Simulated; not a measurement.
# LuN: crystal structure

LuN, cubic, space group Fm3̄m (No. 225), a = 4.723 Å. This is the relaxed structure, by PBE with D3(BJ) dispersion.

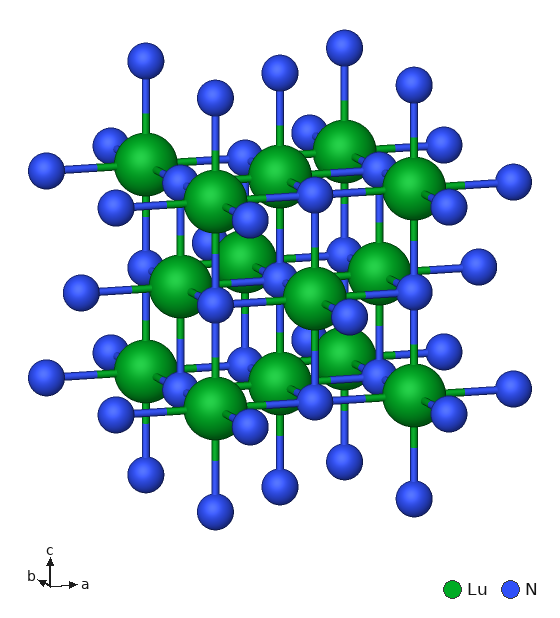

Atoms beyond the cell are drawn where they complete the neighbours of those inside.

Each Lu has six N neighbours, 2.36 Å away, at the corners of a regular octahedron. The LuN₆ octahedra share edges and corners with one another. Each N is bound to six Lu. The bonds link all atoms into one three-dimensional net.

With 4 formula units in a cell of 105.4 Å³ the density is 11.91 g/cm³.

The run (cell relaxation, PBE+D3(BJ), LuN, 2 atoms, k-mesh 12×12×12, cutoff 420 eV) took 9.9 s on 4 threads of Arm Neoverse N1, shared host.
